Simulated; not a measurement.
## Charge state −1 of Te_C in SiC (P6_3mc)

Aim: the structure, spin and electronic states of Te_C in SiC (P6_3mc) with charge −1. The model is a cell of 108 host atoms with 1 C taken out and 1 Te put in.

Method: plane-wave PAW DFT, r2SCAN; relaxation and single points of a defect supercell at fixed charge in a uniform background.

## (1) Set-up

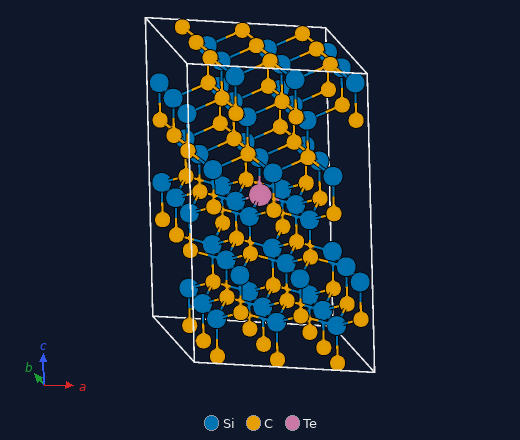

Start, viewed slightly off an axis; silicon blue, carbon orange, tellurium pink. Some periodic images of atoms are drawn too.

The cell holds 108 atoms: 54 Si, 53 C and 1 Te. Cell: a = 9.236 Å, b = 9.236 Å, c = 15.108 Å, α = 90.0°, β = 90.0°, γ = 120.0°. It derives from SiC (space group P6_3mc). Nearest the centre at fractional (0.667, 0.667, 0.374): Te104 at 0.00 Å, Si62 at 1.88 Å, Si98 at 1.88 Å, Si50 at 1.88 Å, Si101 at 1.89 Å, C70 at 3.08 Å, C106 at 3.08 Å, C58 at 3.08 Å. The cell carries charge −1.

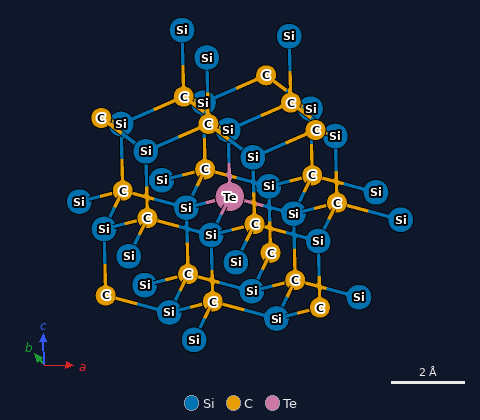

The atoms within 5 Å of the centre.

Known beforehand: the electronic dielectric constant, (7.09, 7.09, 7.35), and the static one, (10.43, 10.43, 10.95), computed on the host (DFPT, PBEsol, on the r2SCAN cell), and a cell off the functional's own equilibrium shifts the ionic part.

The cell's shortest repeat is 9.2 Å.

The total moment is held at 1 μB.

## (2) Relaxing the atoms, r2SCAN

Each atom starts 0.05 Å or so off its site in a random direction: a symmetric start keeps its symmetry, and would miss off-centre moves and Jahn–Teller distortions. Forces are taken at one point at (¼, ¼, ¼). The cell holds 1 electron more than the neutral one, with a uniform background that keeps it neutral on the whole. The electron count is odd, so at least one spin is unpaired; this run locks the moment at 1 μB.

qm1_M1.relax/input.yaml

```yaml
crystal:
  lattice:
    - [9.23599493, 0.0, 0.0]
    - [-4.61799746, 7.99860624, 0.0]
    - [0.0, 0.0, 15.1078644]
  atoms:
    - { symbol: Si, position: [0.11111111, 0.22222222, 0.8329854] }
    - { symbol: Si, position: [0.22222222, 0.11111111, 0.3329854] }
[... 2 atom lines left out ...]
    - { symbol: Si, position: [0.0, 0.0, 0.49972248] }
[... 2 atom lines left out ...]
    - { symbol: C, position: [0.0, 0.0, 0.37436694] }
[... 5 atom lines left out ...]
    - { symbol: Si, position: [0.22222222, 0.44444444, 0.3329854] }
[... 7 atom lines left out ...]
    - { symbol: C, position: [0.22222222, 0.44444444, 0.20799668] }
    - { symbol: C, position: [0.22222222, 0.44444444, 0.54152848] }
[... 2 atom lines left out ...]
    - { symbol: Si, position: [0.22222222, 0.77777778, 0.3329854] }
[... 1 atom line left out ...]
    - { symbol: Si, position: [0.11111111, 0.88888889, 0.16650102] }
    - { symbol: Si, position: [0.0, 0.66666667, 0.49972248] }
[... 2 atom lines left out ...]
    - { symbol: C, position: [0.0, 0.66666667, 0.37436694] }
[... 1 atom line left out ...]
    - { symbol: C, position: [0.22222222, 0.77777778, 0.20799668] }
[... 3 atom lines left out ...]
    - { symbol: Si, position: [0.55555556, 0.11111111, 0.3329854] }
[... 1 atom line left out ...]
    - { symbol: Si, position: [0.44444444, 0.22222222, 0.16650102] }
[... 9 atom lines left out ...]
    - { symbol: Si, position: [0.55555556, 0.44444444, 0.3329854] }
    - { symbol: Si, position: [0.55555556, 0.44444444, 0.66650102] }
    - { symbol: Si, position: [0.44444444, 0.55555556, 0.16650102] }
    - { symbol: Si, position: [0.33333333, 0.33333333, 0.49972248] }
[... 2 atom lines left out ...]
    - { symbol: C, position: [0.33333333, 0.33333333, 0.37436694] }
[... 1 atom line left out ...]
    - { symbol: C, position: [0.55555556, 0.44444444, 0.20799668] }
    - { symbol: C, position: [0.55555556, 0.44444444, 0.54152848] }
[... 2 atom lines left out ...]
    - { symbol: Si, position: [0.55555556, 0.77777778, 0.3329854] }
    - { symbol: Si, position: [0.55555556, 0.77777778, 0.66650102] }
    - { symbol: Si, position: [0.44444444, 0.88888889, 0.16650102] }
    - { symbol: Si, position: [0.33333333, 0.66666667, 0.49972248] }
[... 2 atom lines left out ...]
    - { symbol: C, position: [0.33333333, 0.66666667, 0.37436694] }
[... 1 atom line left out ...]
    - { symbol: C, position: [0.55555556, 0.77777778, 0.20799668] }
    - { symbol: C, position: [0.55555556, 0.77777778, 0.54152848] }
[... 2 atom lines left out ...]
    - { symbol: Si, position: [0.88888889, 0.11111111, 0.3329854] }
[... 2 atom lines left out ...]
    - { symbol: Si, position: [0.66666667, 0.0, 0.49972248] }
[... 2 atom lines left out ...]
    - { symbol: C, position: [0.66666667, 0.0, 0.37436694] }
[... 1 atom line left out ...]
    - { symbol: C, position: [0.88888889, 0.11111111, 0.20799668] }
    - { symbol: C, position: [0.88888889, 0.11111111, 0.54152848] }
[... 2 atom lines left out ...]
    - { symbol: Si, position: [0.88888889, 0.44444444, 0.3329854] }
[... 1 atom line left out ...]
    - { symbol: Si, position: [0.77777778, 0.55555556, 0.16650102] }
    - { symbol: Si, position: [0.66666667, 0.33333333, 0.49972248] }
[... 2 atom lines left out ...]
    - { symbol: C, position: [0.66666667, 0.33333333, 0.37436694] }
[... 1 atom line left out ...]
    - { symbol: C, position: [0.88888889, 0.44444444, 0.20799668] }
    - { symbol: C, position: [0.88888889, 0.44444444, 0.54152848] }
[... 2 atom lines left out ...]
    - { symbol: Si, position: [0.88888889, 0.77777778, 0.3329854] }
    - { symbol: Si, position: [0.88888889, 0.77777778, 0.66650102] }
    - { symbol: Si, position: [0.77777778, 0.88888889, 0.16650102] }
    - { symbol: Si, position: [0.66666667, 0.66666667, 0.49972248] }
[... 2 atom lines left out ...]
    - { symbol: Te, position: [0.66666667, 0.66666667, 0.37436694] }
[... 1 atom line left out ...]
    - { symbol: C, position: [0.88888889, 0.77777778, 0.20799668] }
    - { symbol: C, position: [0.88888889, 0.77777778, 0.54152848] }
    - { symbol: C, position: [0.77777778, 0.88888889, 0.04152848] }
  host:
    repeats: [3, 3, 1]
    atoms:
      - { symbol: Si, position: [0.33333333, 0.66666667, 0.8329854] }
      - { symbol: Si, position: [0.66666667, 0.33333333, 0.3329854] }
      # ... 10 more atoms of the perfect host
total_charge: -1
basis:
  ecutwfc: 500
  xc_grid: 2
hamiltonian:
  xc: r2scan
  pseudopotentials: { kind: paw, paw: { folder: soft_1 } }
kpoints:
  mp_grid: { grid: [1, 1, 1], shift: [0.25, 0.25, 0.25] }
magnetization:
  spin_polarized: true
  initial_magnetization: 1
  spin_locking: { lock_magnetization: hard }
scf:
  occupations: { method: fixed }
  max_iter: 80
output:
  forces: true
  charged_corrections:
    epsilon: [7.09, 7.09, 7.35]
    static_epsilon: [10.43, 10.43, 10.95]
    defect_position: [0.666667, 0.666667, 0.374367]
relax:
  f_tol: 0.02
  max_steps: 80
  random_displacement: { amplitude: 0.05, seed: 3868 }
checkpoint:
  write: "../qm1_M1.relax.run"
  compress: false
  write_wavefunctions: true
  write_every: 100000
```

On the command line:

```bash
$ dft run input.yaml --threads 4 --pin off --max-ram 15073MiB --backend cpu --events-out ev --progress --plain --runs-dir out
```

Numbers of over 12 decimals in the logs are rounded to 6 here.

Log:

```text
[... repeated set-up lines and file paths are left out, and long positions are rounded to six places ...]
Warning: This run holds its total moment fixed (magnetization.spin_locking.lock_magnetization: hard) and mixes its density by anderson or broyden (scf.mixing.algorithm, typed or taken by auto). [...]
Engine: dft, aarch64-unknown-linux-gnu
Pseudopotentials: kind: paw
Pseudopotential: Si, paw, valence charge 4, recommended cutoff 500 eV (meta_gga), soft_1/Si.paw
Pseudopotential: C, paw, valence charge 4, recommended cutoff 500 eV (meta_gga), soft_1/C.paw
Pseudopotential: Te, paw, valence charge 16, recommended cutoff 500 eV (meta_gga), soft_1/Te.paw
Functional definition: r2SCAN
  parameter k0 = 0.174
  parameter k1 = 0.065
  parameter a1 = 4.9479
  exchange = r2scan_x(k0 = k0, k1 = k1, a1 = a1)
  correlation = r2scan_c
Crystal: 108 atoms, lattice volume = 1116.095 Å³
Basis set: ecut = 500 eV, 28399 PW (Γ), exchange–correlation on 144×144×240 points (8 copies of the dense FFT grid, shifted against one another)
Bands: 331, of which v1, the nominal top of the filled ones, is band 223 counted from 1 (222 counted from 0)
Symmetry: 1 space group operations
k-points: 1
Non-local potential: Si, projectors of the file, l = 0: 2, l = 1: 2, l = 2: 1
Non-local potential: C, projectors of the file, l = 0: 2, l = 1: 2, l = 2: 1
Non-local potential: Te, projectors of the file, l = 0: 2, l = 1: 2, l = 2: 2, l = 3: 1
PAW form: soft (Blöchl's): semilocal exchange-correlation on the pseudo side does not see the compensation charge
PAW frozen core: Si, regenerated for the run's functional (the file was generated under x = pbe(κ = 0.804, μ = 0.219515), c = pbe(β = 0.066725))
PAW frozen core: C, regenerated for the run's functional (the file was generated under x = pbe(κ = 0.804, μ = 0.219515), c = pbe(β = 0.066725))
PAW frozen core: Te, regenerated for the run's functional (the file was generated under x = pbe(κ = 0.804, μ = 0.219515), c = pbe(β = 0.066725))
PAW one-centre angular grid: Si, 302 points (default); XC on 160 Gauss nodes
PAW one-centre angular grid: C, 302 points (default); XC on 219 of its mesh's 2255 points in the sphere
PAW one-centre angular grid: Te, 590 points (default); XC on 160 Gauss nodes
Initial density: superposition of atomic densities (chi_scale 0.1, normalization cell)
Starting moments: Σ|m| = 1 μB on 108 of 108 sites
Initial wavefunctions: pseudopotential atomic-orbital guess
Functional: x = r2scan, c = r2scan; τ floored in thin density (d = 2e-4 eV/Å³)
SCF iter   1: F=—  HF=-54910.906031 eV  |F-HF|=—  |Δ(HF+E_count)|=         —  Δρ=7.12e-2 (↑7.06e-2 ↓7.12e-2)  dr2=2.83e2  dr2_τ=7.36e0  dr2_m=3.46e-3  M=1.000 μB ∫|m|=1.001 μB  β_m=1.20  ethr=3.10e-3  ⟨swp⟩=5.0  Hψ=2252  notcnv=0  defer=210
preconditioner: auto → Resta (q_TF=auto, 2.341 Å⁻¹)  ε∞=3.8  [insulator: Δε(μ)=0.152 eV  Ē_g=13.758 eV  n_scr=244 (ndim 8)  ℏωp=23.2 eV  f_vac=0.000  ε∞_Penn≈3.8]
spin=Collinear: Resta preconditioning applied to the charge; magnetization (m = ρ↑ − ρ↓) channel mixes plain (no charge-response kernel on spin).
SCF iter   2: F=—  HF=-54856.146533 eV  |F-HF|=—  |Δ(HF+E_count)|=    5.48e1  Δρ=4.13e-2 (↑4.12e-2 ↓4.13e-2)  dr2=9.13e1  dr2_τ=3.80e-1  dr2_m=1.08e-3  M=1.000 μB ∫|m|=1.098 μB  β_m=1.20  ethr=3.10e-3  ⟨swp⟩=3.0  Hψ=1127  notcnv=0  defer=210  κ⁻¹=1.0e0(r=1)
SCF iter   3: F=—  HF=-54839.183106 eV  |F-HF|=—  |Δ(HF+E_count)|=    1.70e1  Δρ=1.58e-2 (↑1.58e-2 ↓1.58e-2)  dr2=8.03e0  dr2_τ=3.38e-2  dr2_m=8.25e-4  M=1.000 μB ∫|m|=1.181 μB  β_m=1.20  ethr=3.10e-3  ⟨swp⟩=4.0  Hψ=1126  notcnv=0  defer=213  κ⁻¹=6.1e-2(r=2)
SCF iter   4: F=—  HF=-54839.853668 eV  |F-HF|=—  |Δ(HF+E_count)|=   6.71e-1  Δρ=1.04e-2 (↑1.04e-2 ↓1.04e-2)  dr2=2.85e0  dr2_τ=1.44e-2  dr2_m=8.21e-5  M=1.000 μB ∫|m|=1.178 μB  β_m=1.20  ethr=1.80e-3  ⟨swp⟩=3.0  Hψ=1023  notcnv=0  defer=213  κ⁻¹=4.9e-3(r=3)
SCF iter   5: F=—  HF=-54840.327994 eV  |F-HF|=—  |Δ(HF+E_count)|=   4.74e-1  Δρ=2.05e-3 (↑2.02e-3 ↓2.05e-3)  dr2=2.43e-1  dr2_τ=1.00e-3  dr2_m=5.56e-4  M=1.000 μB ∫|m|=1.186 μB  β_m=1.20  ethr=6.39e-4  ⟨swp⟩=4.5  Hψ=909  notcnv=0  defer=213  κ⁻¹=1.9e-4(r=4)
SCF iter   6: F=—  HF=-54840.335463 eV  |F-HF|=—  |Δ(HF+E_count)|=   7.47e-3  Δρ=9.14e-4 (↑9.14e-4 ↓8.31e-4)  dr2=4.71e-2  dr2_τ=4.30e-4  dr2_m=5.37e-4  M=1.000 μB ∫|m|=1.181 μB  β_m=1.20  ethr=5.46e-5  ⟨swp⟩=5.0  Hψ=908  notcnv=0  defer=213  κ⁻¹=9.0e-5(r=5)
SCF iter   7: F=—  HF=-54840.341493 eV  |F-HF|=—  |Δ(HF+E_count)|=   6.03e-3  Δρ=5.29e-4 (↑5.29e-4 ↓5.24e-4)  dr2=7.20e-3  dr2_τ=6.00e-5  dr2_m=1.18e-5  M=1.000 μB ∫|m|=1.177 μB  β_m=1.20  ethr=1.06e-5  ⟨swp⟩=4.5  Hψ=903  notcnv=0  defer=213  κ⁻¹=4.8e-5(r=6)
SCF iter   8: F=—  HF=-54840.342382 eV  |F-HF|=—  |Δ(HF+E_count)|=   8.89e-4  Δρ=3.32e-4 (↑3.32e-4 ↓3.32e-4)  dr2=2.88e-3  dr2_τ=1.78e-5  dr2_m=3.13e-6  M=1.000 μB ∫|m|=1.177 μB  β_m=1.20  ethr=1.62e-6  ⟨swp⟩=2.0  Hψ=1053  notcnv=0  defer=213  κ⁻¹=8.2e-6(r=7)
SCF iter   9: F=—  HF=-54840.343580 eV  |F-HF|=—  |Δ(HF+E_count)|=   1.20e-3  Δρ=8.33e-5 (↑8.33e-5 ↓8.29e-5)  dr2=4.98e-4  dr2_τ=1.98e-6  dr2_m=7.17e-7  M=1.000 μB ∫|m|=1.178 μB  β_m=1.20  ethr=6.47e-7  ⟨swp⟩=2.0  Hψ=893  notcnv=0  defer=213  κ⁻¹=3.7e-7(r=8)
SCF iter  10: F=—  HF=-54840.343615 eV  |F-HF|=—  |Δ(HF+E_count)|=   3.48e-5  Δρ=2.57e-5 (↑2.57e-5 ↓2.54e-5)  dr2=4.04e-5  dr2_τ=1.73e-7  dr2_m=9.57e-7  M=1.000 μB ∫|m|=1.178 μB  β_m=1.20  ethr=1.12e-7  ⟨swp⟩=2.5  Hψ=891  notcnv=0  defer=213  κ⁻¹=2.0e-7(r=8)
SCF iter  11: F=-54840.343611 eV  HF=-54840.343614 eV  |F-HF|=3.04e-6  |Δ(HF+E_count)|=   6.00e-7  Δρ=1.31e-5 (↑1.30e-5 ↓1.31e-5)  dr2=5.01e-6  dr2_τ=2.92e-8  dr2_m=4.23e-8  M=1.000 μB ∫|m|=1.178 μB  ethr=2.25e-9  ⟨swp⟩=5.0  Hψ=2319  notcnv=0
SCF 1 converged in 11 iterations: F = -54840.343611 eV  dr2 = 5.01e-6
  greatest PAW one-centre occupation: 0.999 electrons in one spin orbital (limit 2), on the Te atom at site 103 (counted from 0), in its partial waves of l = 2
relax step   1: F+E_penalty+E_count = -54840.34361127 eV  Δ(F+E_penalty+E_count) = +0.000e0 eV  max|allowed force component| = 1.997e1 eV/Å  Δτ_max = 0.0000 Å  (11 SCF iters, dr2 threshold 1.00e-5 eV, accepted)
[... the SCF cycles and remarks between the steps are left out from here to the last step ...]
relax step   2: F+E_penalty+E_count = -54852.10851371 eV  Δ(F+E_penalty+E_count) = -1.176e1 eV  max|allowed force component| = 7.981e0 eV/Å  Δτ_max = 0.1998 Å  (8 SCF iters, dr2 threshold 1.00e-4 eV, accepted)
[...]
SCF iter   3: F=—  HF=-54858.246335 eV  |F-HF|=—  |Δ(HF+E_count)|=   7.32e-5  Δρ=3.52e-5 (↑3.20e-5 ↓3.52e-5)  dr2=5.27e-5  dr2_τ=8.59e-8  dr2_m=7.24e-7  M=1.000 μB ∫|m|=1.814 μB  β_m=1.20  ethr=5.37e-8  ⟨swp⟩=2.0  Hψ=834  notcnv=0  defer=210  κ⁻¹=1.8e-1(r=2)
SCF iter   4: F=—  HF=-54858.245918 eV  |F-HF|=—  |Δ(HF+E_count)|=   4.16e-4  Δρ=1.76e-5 (↑1.75e-5 ↓1.76e-5)  dr2=1.66e-5  dr2_τ=2.35e-8  dr2_m=2.07e-7  M=1.000 μB ∫|m|=1.812 μB  β_m=1.20  ethr=1.18e-8  ⟨swp⟩=3.0  Hψ=839  notcnv=0  defer=208  κ⁻¹=2.4e-2(r=3)
SCF iter   5: F=—  HF=-54858.245919 eV  |F-HF|=—  |Δ(HF+E_count)|=   7.45e-7  Δρ=6.84e-6 (↑6.76e-6 ↓6.84e-6)  dr2=1.57e-6  dr2_τ=7.68e-9  dr2_m=8.27e-8  M=1.000 μB ∫|m|=1.812 μB  β_m=1.20  ethr=3.72e-9  ⟨swp⟩=3.0  Hψ=893  notcnv=0  defer=208  κ⁻¹=4.3e-3(r=4)
SCF iter   6: F=—  HF=-54858.245920 eV  |F-HF|=—  |Δ(HF+E_count)|=   8.33e-7  Δρ=3.96e-6 (↑3.96e-6 ↓3.70e-6)  dr2=5.14e-7  dr2_τ=1.81e-9  dr2_m=2.45e-8  M=1.000 μB ∫|m|=1.812 μB  β_m=1.20  ethr=3.52e-10  ⟨swp⟩=3.0  Hψ=893  notcnv=0  defer=208  κ⁻¹=6.0e-4(r=5)
SCF iter   7: F=—  HF=-54858.245920 eV  |F-HF|=—  |Δ(HF+E_count)|=   4.24e-7  Δρ=1.99e-6 (↑1.99e-6 ↓1.90e-6)  dr2=1.31e-7  dr2_τ=5.08e-10  dr2_m=6.88e-9  M=1.000 μB ∫|m|=1.813 μB  β_m=1.20  ethr=1.15e-10  ⟨swp⟩=3.0  Hψ=893  notcnv=0  defer=208  κ⁻¹=2.8e-4(r=6)
SCF iter   8: F=-54858.245920 eV  HF=-54858.245920 eV  |F-HF|=1.24e-9  |Δ(HF+E_count)|=   1.06e-7  Δρ=7.97e-7 (↑7.97e-7 ↓7.88e-7)  dr2=2.68e-8  dr2_τ=7.40e-11  dr2_m=3.21e-10  M=1.000 μB ∫|m|=1.814 μB  ethr=2.25e-11  ⟨swp⟩=5.0  Hψ=1966  notcnv=0
SCF 10 converged in 8 iterations: F = -54858.245920 eV  dr2 = 2.68e-8
relax step  10: F+E_penalty+E_count = -54858.24592040 eV  Δ(F+E_penalty+E_count) = -2.745e-4 eV  max|allowed force component| = 1.981e-2 eV/Å  Δτ_max = 0.0050 Å  (8 SCF iters, accepted)
NSCF: frozen V_eff on 1 k-points
the band table was solved once a step of the walk had ended and its energy, with any forces and stress, was formed, with the checks that follow a solve (3524 applications of the Hamiltonian). They found nothing against the state; [...]
iter 1 solved again at ethr=6.03e-12 eV; its pass at ethr=3.10e-3 eV (dr2=2.68e-8 eV) is discarded
SCF iter   1: F=—  HF=-54858.245920 eV  |F-HF|=—  |Δ(HF+E_count)|=         —  Δρ=7.98e-7 (↑7.98e-7 ↓7.88e-7)  dr2=2.68e-8  dr2_τ=7.41e-11  dr2_m=3.22e-10  M=1.000 μB ∫|m|=1.814 μB  β_m=1.20  ethr=6.03e-12  ⟨swp⟩=1.0  Hψ=1840  notcnv=0
SCF iter   2: F=-54858.245920 eV  HF=-54858.245920 eV  |F-HF|=2.46e-9  |Δ(HF+E_count)|=   4.39e-9  Δρ=5.83e-7 (↑5.78e-7 ↓5.83e-7)  dr2=1.36e-8  dr2_τ=3.59e-11  dr2_m=3.36e-11  M=1.000 μB ∫|m|=1.814 μB  ethr=6.01e-12  ⟨swp⟩=3.0  Hψ=1119  notcnv=0
SCF 11 converged in 2 iterations: F = -54858.245920 eV  dr2 = 1.36e-8
NSCF: frozen V_eff on 1 k-points
the band table was solved once a step of the walk had ended and its energy, with any forces and stress, was formed, with the checks that follow a solve (2126 applications of the Hamiltonian). They found nothing against the state; [...]
SCF converged after 2 iterations
Stability not checked: this state was not tested for a lower state beside it, because the mixer in use, unlike msr1, does not test its closes by its own steps (another_mixer; see scf.mixing.algorithm and scf.lower_state_search)
Magnetization: 1.0000 μB (223.0000 up, 222.0000 down)
Absolute magnetization: 1.8229 μB (∫|ρ↑−ρ↓|, with the PAW one-centre terms)
Spin contamination: 0.2831 ħ² per cell (⟨S²⟩ above its minimum at these occupations)
Per-site moments (μB) at R_I (Å): [(0.000306913, 0.773750), (0.00136872, 0.774356), (0.00125168, 0.775026), [... 105 left out ...]
Free energy (F): -54858.245920 eV
Harris-Foulkes:  -54858.245920 eV  (|F-HF|=2.46e-9)
Internal energy: -54858.245920 eV  (E = F + TS)
E sigma→0 (E₀):  -54858.245920 eV
Fermi energy:    12.165914 (↑ 12.165914, ↓ 11.955578) eV
--- Per-component energies (eV) ---
  E_band       = 1223.596348
  E_kinetic    = 7354.607182
  E_local      = -6863.923252  (includes V_loc(G=0)·N_el)
  E_nonlocal   = 2435.482584
  E_hartree    = 2677.313868
  E_xc         = -5569.160783
  E_vxc        = -6442.890231  (∫ρ·V_xc dr)
  E_paw        = -38075.553302  (= ΣΔE_a)
  E_vpaw       = -915.785950  (= ΣTr[D̂ρ^β])
  E_aug_tail   = 0.000813  (compensation charges beyond the density's cutoff)
  E_vtau       = 301.478190  (kinetic-family band-sum trace: ∫τ·v_τ [+ j·A + Jᵃ·Aᵃ] dr)
  E_ewald      = -16811.857501
  E_core_change = -5.155530  (= ΣΔE_core)
  E_smearing   = -0.000000  (= −TS)
  E_closure    = 0.000000  (closes the sum)
  E_deformation_potential = -18.381261  (in the stress; not in F)
  Σ components = -54858.245920   (vs F -54858.245920, Δ=0.00e0)
--- Forces (eV/Å), atoms counted from 1 ---
  atom   1  Si     0.00047572    -0.00011789    -0.00052554
  atom   2  Si    -0.00780492    -0.00653603     0.00298129
  [... 47 atoms left out ...]
  atom  50  Si    -0.00367728     0.01981089     0.00743915
  [... 7 atoms left out ...]
  atom  58  C      0.00197214    -0.01123287     0.00564218
  [... 3 atoms left out ...]
  atom  62  Si     0.00535897    -0.00622679     0.00301835
  [... 5 atoms left out ...]
  atom  68  C      0.00248586     0.00356374    -0.00016362
  [... 1 atom left out ...]
  atom  70  C     -0.00014391     0.00051202     0.00570113
  [... 9 atoms left out ...]
  atom  80  C     -0.00445715    -0.00086502    -0.00148332
  [... 17 atoms left out ...]
  atom  98  Si     0.00482199     0.00406851    -0.00523914
  [... 2 atoms left out ...]
  atom 101  Si    -0.00358943     0.00049507    -0.00133009
  [... 2 atoms left out ...]
  atom 104  Te    -0.00805506    -0.00025768     0.00291088
  [... 1 atom left out ...]
  atom 106  C     -0.00213898    -0.00092809    -0.00128632
  [... 2 atoms left out ...]
  max |Σ_I F_I| component: 2.38e-2 eV/Å
--- Charged-cell corrections in eV (Makov–Payne, q = -1.000 e, ε = [10.430, 10.430, 10.950]) ---
  F (periodic)     = -54858.245920  (uncorrected; the corrections below are reported, never added to it)
  E_corr1          = +0.166523  (monopole, q²α_M/2ε̄L, of the cell on which ε is isotropic)
  F Makov-Payne    = -54858.079398  (F + E_corr1; no measured alignment; for a localised charge, not one spread in a band: unchecked)
  no potential alignment in this run, which stands beside a crystal: run the host's input off dft write-host-input, and read the two finished runs by dft place-levels (neither reads a slab, a wire or a sheet, whose cell leaves a vacuum)
--- Band table (eV) ---
  k-point 0 ↑: bands = ["-27.2841", "-27.2577", "-27.2496", "-27.2205", [... 323 left out ...] "18.3710", "18.4033", "18.4341", "18.4557"]
  k-point 0 ↓: bands = ["-27.2818", "-27.2559", "-27.2444", "-27.2158", [... 323 left out ...] "18.3851", "18.4175", "18.4488", "18.4773"]
--- Relaxed structure (10 steps of the walk, 10 accepted, 0 SCFs on fresh bases) ---
  F+E_penalty+E_count = -54858.24592040 eV   max|allowed force component| = 1.981e-2 eV/Å
  atoms:
    - { symbol: Si, position: [0.111443, 0.220952, 0.833272] }
    - { symbol: Si, position: [0.223624, 0.110106, 0.330486] }
    [... 47 atoms left out ...]
    - { symbol: Si, position: [0.522455, 0.383019, 0.319960] }
    [... 7 atoms left out ...]
    - { symbol: C, position: [0.553646, 0.441730, 0.201805] }
    [... 3 atoms left out ...]
    - { symbol: Si, position: [0.522523, 0.810423, 0.319587] }
    [... 5 atoms left out ...]
    - { symbol: C, position: [0.324020, 0.665357, 0.375868] }
    [... 1 atom left out ...]
    - { symbol: C, position: [0.553524, 0.779417, 0.201513] }
    [... 9 atoms left out ...]
    - { symbol: C, position: [0.668061, 0.008898, 0.375980] }
    [... 17 atoms left out ...]
    - { symbol: Si, position: [0.951080, 0.810890, 0.319950] }
    [... 2 atoms left out ...]
    - { symbol: Si, position: [0.665612, 0.667117, 0.524454] }
    [... 2 atoms left out ...]
    - { symbol: Te, position: [0.665677, 0.668420, 0.369231] }
    [... 1 atom left out ...]
    - { symbol: C, position: [0.891495, 0.779243, 0.201770] }
    [... 2 atoms left out ...]
```

Wall time 14 min (4 threads of Arm Neoverse V1, shared host); peak memory 5.4 GiB.

[end of part 1 of 2]

[Logs are printed without paths, hosts, clocks, repeated set-up lines and the standing remarks that a program may print on its own settings, such as how far it seeks lower states.]

[Hosts, paths, dates, database ids (printed as entryN), source tags and the programs' standing remarks are cut or masked in the printed files.]

[A defect's name tells the site on which it was built; relaxed atoms can leave that site.]

[For some hosts the program warned that the k-mesh of the response run may be too coarse for force constants and the static dielectric constant; such warnings are not shown here.]
